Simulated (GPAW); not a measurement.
# Band structure of Cu₃Au

Auricupride (Cu₃Au) in the cubic space group Pm3̄m, with a = 3.740 Å. The plot shows bands computed with PBE in GPAW (10 × 10 × 10 k-points). Zero is the Fermi level.

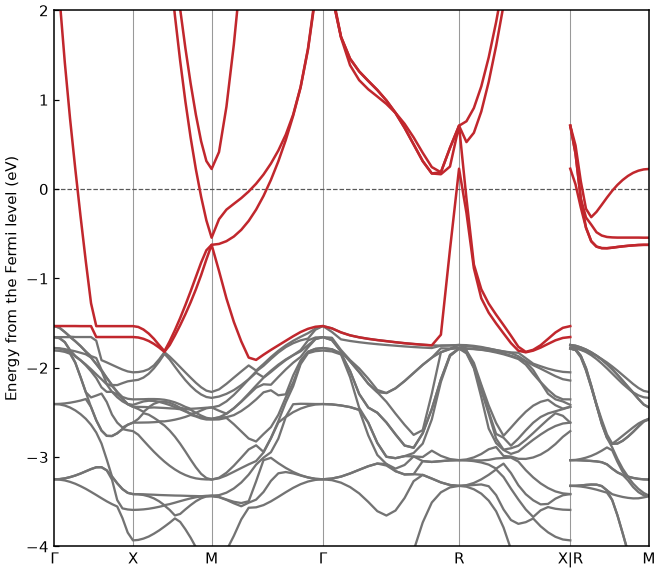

Four bands cross the Fermi level on these lines, so there is no gap. The lowest of them runs from −1.91 eV between M and Γ (about 40 % of the way from M) to 0.23 eV at R. Another, higher up, runs from −1.82 eV between X and R (about 40 % of the way from X) to 2.59 eV at Γ. Spin–orbit coupling is left out; with Au in the crystal it would split and shift some of these bands, gaps included.

Measured cost: 83 s on 4 MPI ranks of Intel Xeon at 2.60GHz (Ice Lake), shared host (GPAW, SCF and bands, PBE, LCAO, Cu3Au, 4 atoms, k-mesh 10×10×10, dense mesh 14×14×14).
